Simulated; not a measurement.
# Electron bands of PtSeS, by shell

PtSeS, trigonal, space group P3m1 (No. 156), with a = 3.682 Å and c = 5.426 Å. Computed with LDA (a plane-wave cutoff of 420 eV and 12 × 12 × 4 k-points). The size of the dots shows how much of each state lies on each shell, as shares of the weight projected on atoms.

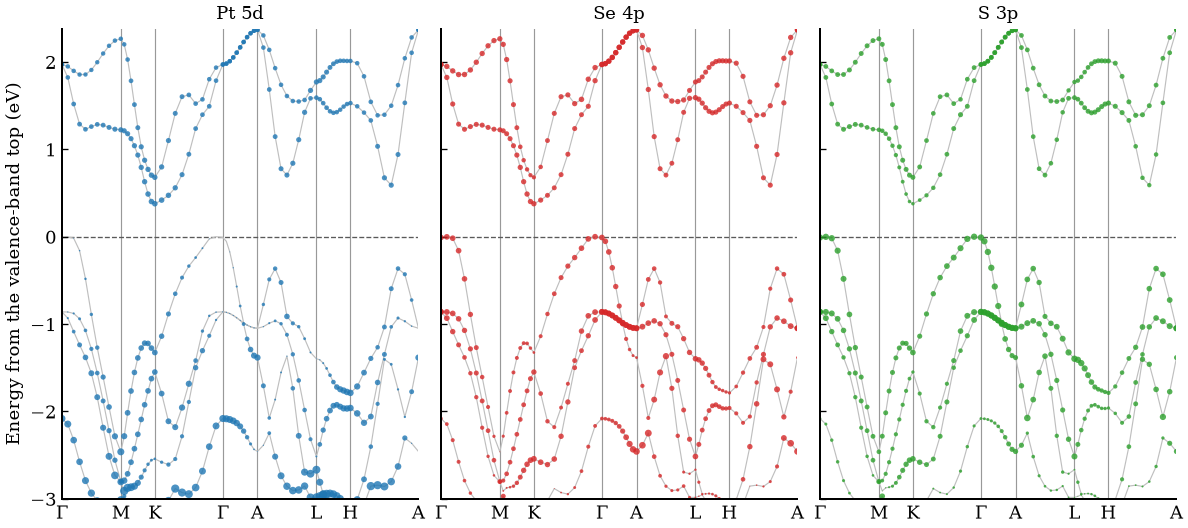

At the valence-band top, between Γ and K (about 10 % of the way from Γ), 55 % of the weight lies on S 3p and 45 % on Se 4p. At the conduction-band bottom, at K, 43 % of the weight lies on Pt 5d, 40 % on Se 4p and 16 % on S 3p. Along this path the valence-band top lies between Γ and K (about 10 % of the way from Γ) and the conduction-band bottom at K. The gap between them is 0.38 eV and indirect; the smallest vertical gap is 1.18 eV, between K and Γ (about 40 % of the way from K). Another maximum, between Γ and M (about 10 % of the way from Γ), lies only 1 meV lower. No spin–orbit coupling is included, which for Pt changes the bands noticeably. Whether PtSeS takes this structure at room conditions isn't tested here.

Cost of the run (SCF and bands, LDA, PtSeS, 3 atoms, k-mesh 12×12×4, cutoff 420 eV): 10 s of wall time on 4 threads of Arm Neoverse V1, shared host.
